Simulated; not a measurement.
# Electron bands of CaH₂O₂

A single layer of CaH₂O₂ with a hexagonal cell, 4.2 Å from its lowest to its highest nuclei; a = 3.629 Å in the plane. The bands below were calculated with the PBE functional (a plane-wave cutoff of 420 eV and 8 × 8 × 1 k-points). Zero is the top of the valence band.

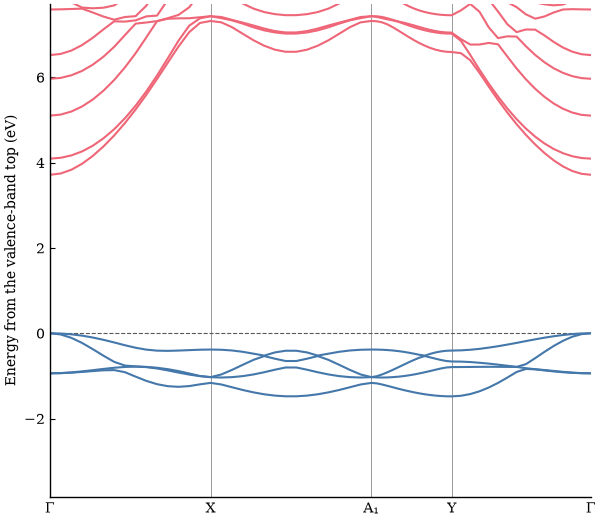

Both band edges lie at Γ on this path. The gap is 3.71 eV and direct on this path, to within 0.01 eV. The uppermost set of filled bands, four in number, spans 1.5 eV on these lines. Gaps from PBE tend to fall short of measured ones, often by a third or more.

| point | highest filled (eV) | lowest empty (eV) | difference (eV) |
| --- | --- | --- | --- |
| Γ | 0.00 | 3.71 | 3.71 |
| X | −0.38 | 7.32 | 7.70 |
| A₁ | −0.38 | 7.32 | 7.70 |
| Y | −0.41 | 6.59 | 7.00 |

Cost of the run (SCF and bands, PBE, CaH2O2, 5 atoms, k-mesh 8×8×1, cutoff 420 eV): 2.4 s of wall time on 4 threads of Intel Xeon Platinum 8375C at 2.90GHz (Ice Lake), shared host.
